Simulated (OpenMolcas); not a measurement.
# Multiconfigurational calculation for V³⁺

- system: V³⁺, among 3 point charges of −2 e at 1.78 Å, trigonal planar (D3h), whose field is part of the energies.
- method: state-averaged CASSCF, active space 2 electrons in the shell 3d, basis ANO-RCC-VDZP, DKH2 scalar Hamiltonian, spin-orbit coupling by RASSI with atomic mean-field integrals (OpenMolcas)

**Input file**
```
&GATEWAY
Coord
1

V 0.0 0.0 0.0
Basis=ANO-RCC-VDZP
Group=NoSym
NoMove
AngMom=0.0 0.0 0.0
AMFI
XField
3 Angstrom 0
1.780000 0.000000 0.000000 -2.000000
-0.890000 1.541525 0.000000 -2.000000
-0.890000 -1.541525 0.000000 -2.000000
&SEWARD
&RASSCF
FileOrb=start.orb
Symmetry=1
Spin=3
nActEl=2 0 0
Inactive=9
Ras2=5
CIRoot=10 10 1
SDav=10
CIMx=300
Iter=120 100
PrWF=0.3
OrbListing=Nothing
MaxOrb=0
>>> COPY $Project.JobIph JOB001
&RASSCF
FileOrb=start.orb
Symmetry=1
Spin=1
nActEl=2 0 0
Inactive=9
Ras2=5
CIRoot=15 15 1
SDav=15
CIMx=300
Iter=120 100
PrWF=0.3
OrbListing=Nothing
MaxOrb=0
>>> COPY $Project.JobIph JOB002
&RASSI
NrOfJobIphs=2 10 15
1 2 3 4 5 6 7 8 9 10
1 2 3 4 5 6 7 8 9 10 11 12 13 14 15
IphNames
JOB001
JOB002
EJob
SpinOrbit
DIPRint=1.0
SOCoupling=1000.0
Subsets=2
Property=9
'ANGMOM' 1 'ANGMOM' 2 'ANGMOM' 3 'MLTPL  1' 1 'MLTPL  1' 2 'MLTPL  1' 3
'AMFI' 1 'AMFI' 2 'AMFI' 3
SOProperty=3
'ANGMOM' 1 'ANGMOM' 2 'ANGMOM' 3
```

The file start.orb holds starting orbitals from an earlier step. A driver script formed the levels outside the program, from RASSI's spin-orbit matrix and the active-space energies, averaged over the components of each term or state.

Launched with:
```bash
OMP_NUM_THREADS=1 MOLCAS_MEM=1689 MOLCAS_PROJECT=a pymolcas a.inp > a.log  # once for each step of the input, in one work folder
```

**The program's output (extracts)**
```
--- SEWARD ---
Basis set label: V.ANO-RCC...5S4P2D1F.

      Electronic valence basis set:
      ------------------
      Associated Effective Charge  23.000000 au
      Associated Actual Charge     23.000000 au
      Nuclear Model: Point charge

      Shell  nPrim  nBasis  Cartesian Spherical Contaminant
         s      21       5        X
         p      15       4        X
         d      10       2                 X
         f       6       1                 X
                  Relativistic Douglas-Kroll-Hess integrals:
                    - DKH order of Hamiltonian: 2
                    - DKH order of Properties : 0
                  Atomic mean-field integrals
--- RASSCF ---
Wave function specifications:
      -----------------------------

      Number of closed shell electrons          18
      Number of electrons in active shells       2
      Max number of holes in RAS1 space          0
      Max nr of electrons in RAS3 space          0
      Number of inactive orbitals                9
      Number of active orbitals                  5
      Number of secondary orbitals              20
      Spin quantum number                      1.0
      State symmetry                             1
Orbital specifications:
      -----------------------

      Symmetry species                           1
                                                 a
      Frozen orbitals                            0
      Inactive orbitals                          9
      Active orbitals                            5
      RAS1 orbitals                              0
      RAS2 orbitals                              5
      RAS3 orbitals                              0
      Secondary orbitals                        20
      Deleted orbitals                           0
      Number of basis functions                 34
      Number of CSFs                            10
      Number of root(s) required                10
      Iter CI   SX   CI       RASSCF       Energy    max ROT     max BLB   max BLB  Level Ln srch  Step   QN
          iter iter root      energy       change     param      element    value   shift minimum  type update
 Nr of preliminary CI iterations:   1
        1   1    8    0  -951.55343711    0.00E+00  -2.05E-01*   8  21 1 -3.52E-01*  0.43   0.00    SX    NO
        2   1    8    0  -951.71893536   -1.65E-01* -4.63E-02    9  22 1  9.25E-02*  0.57   0.00    SX    NO
        3   1    8    0  -951.72471061   -5.78E-03*  1.73E-02    9  22 1  1.58E-02*  0.56   0.00    SX    NO
        4   1    7    0  -951.72526135   -5.51E-04* -7.51E-03    9  22 1  5.44E-03*  0.56   0.00    SX    NO
        5   1    7    0  -951.72533156   -7.02E-05* -4.63E-03    9  22 1  1.46E-03*  0.56   1.62    LS   YES
        6   1    6    0  -951.72534375   -1.22E-05*  1.04E-03    9  22 1 -1.01E-03*  0.56   1.01    QN   YES
        7   1    6    0  -951.72534530   -1.55E-06*  6.54E-04    9  22 1 -3.62E-04*  0.56   1.63    LS   YES
        8   1    5    0  -951.72534557   -2.74E-07*  9.84E-05    7  20 1  1.07E-04*  0.56   1.00    QN   YES
        9   1    5    0  -951.72534560   -2.31E-08* -2.44E-05    9  19 1  3.52E-05   0.56   1.15    QN   YES
       10   1    4    0  -951.72534560   -1.41E-09  -4.56E-06    9  19 1  5.63E-06   0.56   1.14    QN   YES
      Convergence after 10 iterations
       11   1    4    0  -951.72534560   -4.76E-11  -4.56E-06    8  10 1  1.60E-06   0.56   1.14    QN   YES
      Natural orbitals and occupation numbers for root  1
      sym 1:   0.031460   0.968540  -0.000000   0.968540   0.031460
      Natural orbitals and occupation numbers for root  2
      sym 1:   0.090790   0.909210   0.909210   0.090790  -0.000000
      Natural orbitals and occupation numbers for root  3
      sym 1:   0.090790   0.090790   0.909210   0.909210  -0.000000
::    RASSCF root number  1 Total energy:   -951.77687688
::    RASSCF root number  2 Total energy:   -951.77487071
::    RASSCF root number  3 Total energy:   -951.77487071
::    RASSCF root number  4 Total energy:   -951.74472230
::    RASSCF root number  5 Total energy:   -951.74472230
::    RASSCF root number  6 Total energy:   -951.73014461
::    RASSCF root number  7 Total energy:   -951.73012642
::    RASSCF root number  8 Total energy:   -951.68430158
::    RASSCF root number  9 Total energy:   -951.68430158
::    RASSCF root number 10 Total energy:   -951.60851888
--- RASSCF ---
Wave function specifications:
      -----------------------------

      Number of closed shell electrons          18
      Number of electrons in active shells       2
      Max number of holes in RAS1 space          0
      Max nr of electrons in RAS3 space          0
      Number of inactive orbitals                9
      Number of active orbitals                  5
      Number of secondary orbitals              20
      Spin quantum number                      0.0
      State symmetry                             1
Orbital specifications:
      -----------------------

      Symmetry species                           1
                                                 a
      Frozen orbitals                            0
      Inactive orbitals                          9
      Active orbitals                            5
      RAS1 orbitals                              0
      RAS2 orbitals                              5
      RAS3 orbitals                              0
      Secondary orbitals                        20
      Deleted orbitals                           0
      Number of basis functions                 34
      Number of CSFs                            15
      Number of root(s) required                15
      Iter CI   SX   CI       RASSCF       Energy    max ROT     max BLB   max BLB  Level Ln srch  Step   QN
          iter iter root      energy       change     param      element    value   shift minimum  type update
 Nr of preliminary CI iterations:   1
        1   1    8    0  -951.65473654    0.00E+00   1.46E-02   14  27 1 -6.96E-03*  0.55   0.00    SX    NO
        2   1    8    0  -951.65547474   -7.38E-04* -3.34E-03    7  22 1 -7.31E-03*  0.54   0.00    SX    NO
        3   1    7    0  -951.65555685   -8.21E-05* -1.69E-03    7  22 1 -2.06E-03*  0.54   0.00    SX    NO
        4   1    7    0  -951.65556996   -1.31E-05* -8.04E-04    8  20 1 -8.25E-04*  0.54   0.00    SX    NO
        5   1    7    0  -951.65557229   -2.33E-06* -6.09E-04    8  20 1 -3.17E-04*  0.54   1.76    LS   YES
        6   1    5    0  -951.65557282   -5.33E-07* -7.10E-05    7  22 1  7.55E-05   0.54   1.00    QN   YES
        7   1    5    0  -951.65557284   -1.77E-08* -4.16E-05    7  22 1  2.27E-05   0.54   1.55    QN   YES
        8   1    4    0  -951.65557284   -2.66E-09  -2.02E-06    7  19 1 -1.83E-06   0.54   1.01    QN   YES
      Convergence after  8 iterations
        9   1    4    0  -951.65557284   -1.00E-11  -2.02E-06    9  21 1 -4.69E-07   0.54   1.01    QN   YES
      Natural orbitals and occupation numbers for root  1
      sym 1:   1.849177   0.037033   0.038378   0.037033   0.038378
      Natural orbitals and occupation numbers for root  2
      sym 1:   0.024258   0.975742   0.024258   0.975742  -0.000000
      Natural orbitals and occupation numbers for root  3
      sym 1:   0.975742   0.975742   0.024258   0.024258   0.000000
::    RASSCF root number  1 Total energy:   -951.72743523
::    RASSCF root number  2 Total energy:   -951.71844317
::    RASSCF root number  3 Total energy:   -951.71844317
::    RASSCF root number  4 Total energy:   -951.71297062
::    RASSCF root number  5 Total energy:   -951.71297062
::    RASSCF root number  6 Total energy:   -951.67458048
::    RASSCF root number  7 Total energy:   -951.66493439
::    RASSCF root number  8 Total energy:   -951.66493439
::    RASSCF root number  9 Total energy:   -951.66137343
::    RASSCF root number 10 Total energy:   -951.66137343
::    RASSCF root number 11 Total energy:   -951.63558486
::    RASSCF root number 12 Total energy:   -951.63520639
::    RASSCF root number 13 Total energy:   -951.57655523
::    RASSCF root number 14 Total energy:   -951.57655523
::    RASSCF root number 15 Total energy:   -951.49223194
--- RASSI ---
SPIN-FREE ENERGIES:
  (Shifted by EMIN (a.u.) =       -951.7768768823)

 SF State       Relative EMIN(au)   Rel lowest level(eV)    D:o, cm**(-1)      L_eff

     1             0.0000000000        0.0000000000              0.0000         2.8
     2             0.0020061748        0.0545907985            440.3045         2.7
     3             0.0020061758        0.0545908244            440.3047         2.7
     4             0.0321545790        0.8749706699           7057.1144         3.0
     5             0.0321545848        0.8749708262           7057.1156         3.0
     6             0.0467322684        1.2716498051          10256.5474         3.0
     7             0.0467504609        1.2721448482          10260.5402         3.0
    11             0.0494416496        1.3453758241          10851.1878         3.3
    12             0.0584337107        1.5900622724          12824.7171         3.4
    13             0.0584337107        1.5900622724          12824.7171         3.4
    14             0.0639062593        1.7389779065          14025.8027         2.6
    15             0.0639062599        1.7389779228          14025.8028         2.6
     8             0.0925753009        2.5191022709          20317.9300         1.5
     9             0.0925753030        2.5191023280          20317.9305         1.5
    16             0.1022963989        2.7836268228          22451.4644         2.8
    17             0.1119424921        3.0461103889          24568.5372         3.6
    18             0.1119424970        3.0461105220          24568.5383         3.6
    19             0.1155034487        3.1430089562          25350.0768         2.7
    20             0.1155034504        3.1430090029          25350.0772         2.7
    21             0.1412920251        3.8447518696          31010.0151         4.0
    22             0.1416704885        3.8550503826          31093.0782         4.0
    10             0.1683580033        4.5812546550          36950.3107         1.2
    23             0.2003216521        5.4510298480          43965.5207         4.0
    24             0.2003216521        5.4510298480          43965.5207         4.0
    25             0.2846449431        7.7455834903          62472.3440         0.5
     Dipole printing threshold changed to   1.00000000E+00

++ Dipole transition strengths (spin-free states):
   -----------------------------------------------
     for osc. strength at least  1.00000000E+00

  ( Max oscillator strength is only    3.0227265362376137E-005 )
--
Eigenvalues of complex Hamiltonian:
   -----------------------------------
  (Shifted by EMIN (a.u.) =       -951.7768768823)

 SO State       Relative EMIN(au)   Rel lowest level(eV)    D:o, cm**(-1)     J-value

     1            -0.0009219203        0.0000000000              0.0000         2.1
     2            -0.0004613118        0.0125337945            101.0919         2.5
     3            -0.0004613117        0.0125337988            101.0919         2.5
     4             0.0015267572        0.0666319092            537.4226         2.7
     5             0.0023929478        0.0902021565            727.5295         3.6
     6             0.0024145861        0.0907909629            732.2785         3.3
     7             0.0024145869        0.0907909845            732.2787         3.3
     8             0.0024368675        0.0913972710            737.1687         2.7
     9             0.0024368675        0.0913972713            737.1687         2.7
    10             0.0311659717        0.8731560234           7042.4783         2.5
    11             0.0311659717        0.8731560234           7042.4783         2.5
    12             0.0321204107        0.8991276312           7251.9534         2.6
    13             0.0321204164        0.8991277866           7251.9547         2.6
    14             0.0330907117        0.9255308656           7464.9099         2.4
    15             0.0330907895        0.9255329846           7464.9270         2.4
    16             0.0452580635        1.2566213759          10135.3349         1.6
    17             0.0452580635        1.2566213759          10135.3349         1.6
    18             0.0467745942        1.2978882780          10468.1749         1.9
    19             0.0467927391        1.2983820263          10472.1573         1.9
    20             0.0481935790        1.3365008230          10779.6061         1.5
    21             0.0481935790        1.3365008230          10779.6061         1.5
    22             0.0494756995        1.3713890974          11060.9990         3.3
    23             0.0584666942        1.6160465275          13034.2943         3.3
    24             0.0584666942        1.6160465274          13034.2943         3.3
    25             0.0639777318        1.7660095007          14243.8272         1.8
    26             0.0639777324        1.7660095163          14243.8273         1.8
    27             0.0919832564        2.5280786460          20390.3294         1.5
    28             0.0920678858        2.5303815312          20408.9034         1.5
    29             0.0925179606        2.5426286886          20507.6834         1.8
    30             0.0925179626        2.5426287453          20507.6839         1.8
    31             0.0930745159        2.5577733296          20629.8332         1.5
    32             0.0930745158        2.5577733294          20629.8332         1.5
    33             0.1023725944        2.8107869372          22670.5255         2.8
    34             0.1119871256        3.0724116576          24780.6712         3.0
    35             0.1119871305        3.0724117905          24780.6723         3.0
    36             0.1155667305        3.1698176704          25566.3037         2.6
    37             0.1155667322        3.1698177167          25566.3041         2.6
    38             0.1413004039        3.8700665950          31214.1922         2.8
    39             0.1416788369        3.8803642838          31297.2486         2.8
    40             0.1683506801        4.6061421105          37151.0416         1.8
    41             0.1683737550        4.6067700090          37156.1059         1.5
Weights of the five most important spin-orbit-free states for each spin-orbit state.

 SO State  Total energy (au)           Spin-free states, spin, and weights
 -------------------------------------------------------------------------------------------------------
    1        -0.000922       1 1.0  0.7256    2 1.0  0.1370    3 1.0  0.1370   16 0.0  0.0001   11 0.0  0.0001
    2        -0.000461       1 1.0  0.8449    2 1.0  0.1548   12 0.0  0.0001    4 1.0  0.0001    5 1.0  0.0001
    3        -0.000461       1 1.0  0.8449    3 1.0  0.1548   13 0.0  0.0001    4 1.0  0.0001    5 1.0  0.0001
    4         0.001527       2 1.0  0.5000    3 1.0  0.5000    8 1.0  0.0000    9 1.0  0.0000    4 1.0  0.0000
    5         0.002393       2 1.0  0.3626    3 1.0  0.3625    1 1.0  0.2743   11 0.0  0.0006    9 1.0  0.0000
    6         0.002415       2 1.0  0.8441    1 1.0  0.1549    4 1.0  0.0005    5 1.0  0.0005   12 0.0  0.0001
    7         0.002415       3 1.0  0.8441    1 1.0  0.1549    4 1.0  0.0005    5 1.0  0.0005   13 0.0  0.0001
    8         0.002437       3 1.0  0.4993    2 1.0  0.4993    4 1.0  0.0011   15 0.0  0.0003    7 1.0  0.0000
    9         0.002437       3 1.0  0.4993    2 1.0  0.4993    5 1.0  0.0011   14 0.0  0.0003    7 1.0  0.0000
   10         0.031166       4 1.0  0.4989    5 1.0  0.4989    3 1.0  0.0011   13 0.0  0.0010    8 1.0  0.0001
   11         0.031166       4 1.0  0.4989    5 1.0  0.4989    2 1.0  0.0011   12 0.0  0.0010    9 1.0  0.0001
   12         0.032120       4 1.0  0.9949    6 1.0  0.0019    7 1.0  0.0019    2 1.0  0.0005    3 1.0  0.0005
```

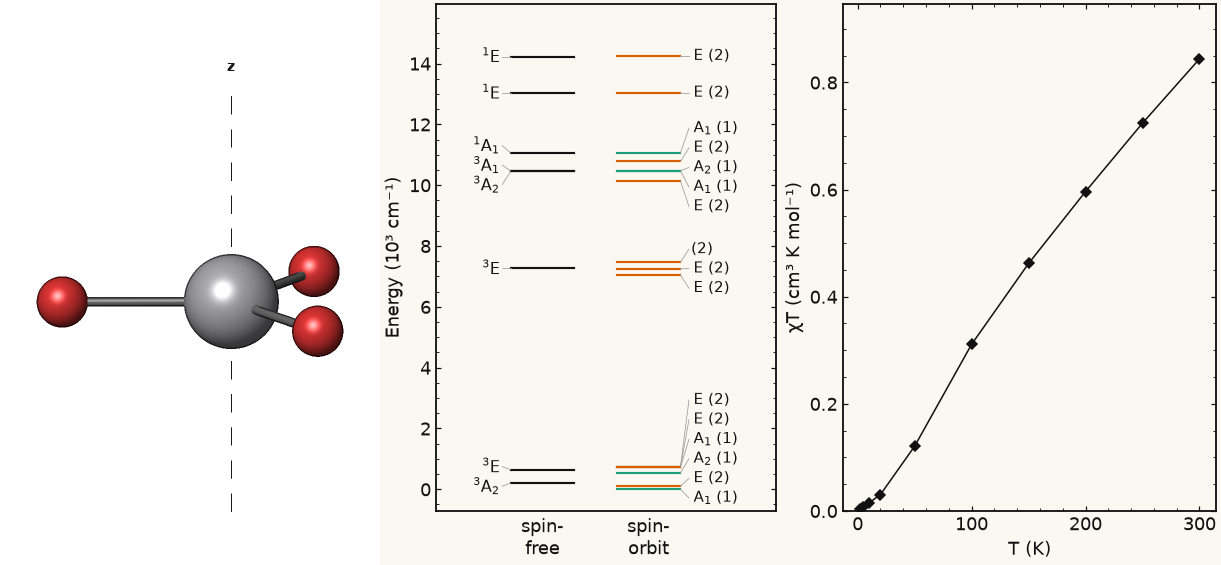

*V³⁺ (3d²) among 3 point charges of −2 e at 1.78 Å, arranged as: trigonal planar (D3h), with its levels and susceptibility. Labels give the representation in O, Td, D4 or D3 as the site allows (double group for half-integer spin) where it could be assigned and, in brackets, the degeneracy; spin-free states, where drawn, share the zero of the spin-orbit levels. Powder susceptibility by Van Vleck's formula.*

The ground level is A₁, non-degenerate, 100 % from states of spin multiplicity 3. The next level lies at 101 cm⁻¹ (E). The lowest spin-free state is ³A₂, from the free-ion F term; of the same spin there follow at 440 cm⁻¹ (³E), 7,060 cm⁻¹ (³E) and 10,300 cm⁻¹ (³A₂) above it. χT is close to 0 cm³ K mol⁻¹ at 2 K and 0.844 at 300 K, an effective moment of 2.60 μB.

**Results in brief**

- outcome: converged
- energy of the lowest spin-free term: −951.77688 hartree
- energy of the lowest spin-orbit level: −951.77780 hartree
- largest spread among components of a term: 0.0 cm⁻¹
- hardware: 1 thread of Arm Neoverse V1, 24 GiB of memory available, shared host
- wall time: 5.3 s

**Remarks**

Without dynamic correlation the splittings between terms come out too large, often by 20 to 50 %. To bear in mind: point charges lack covalency, field too small at true ligand charges.
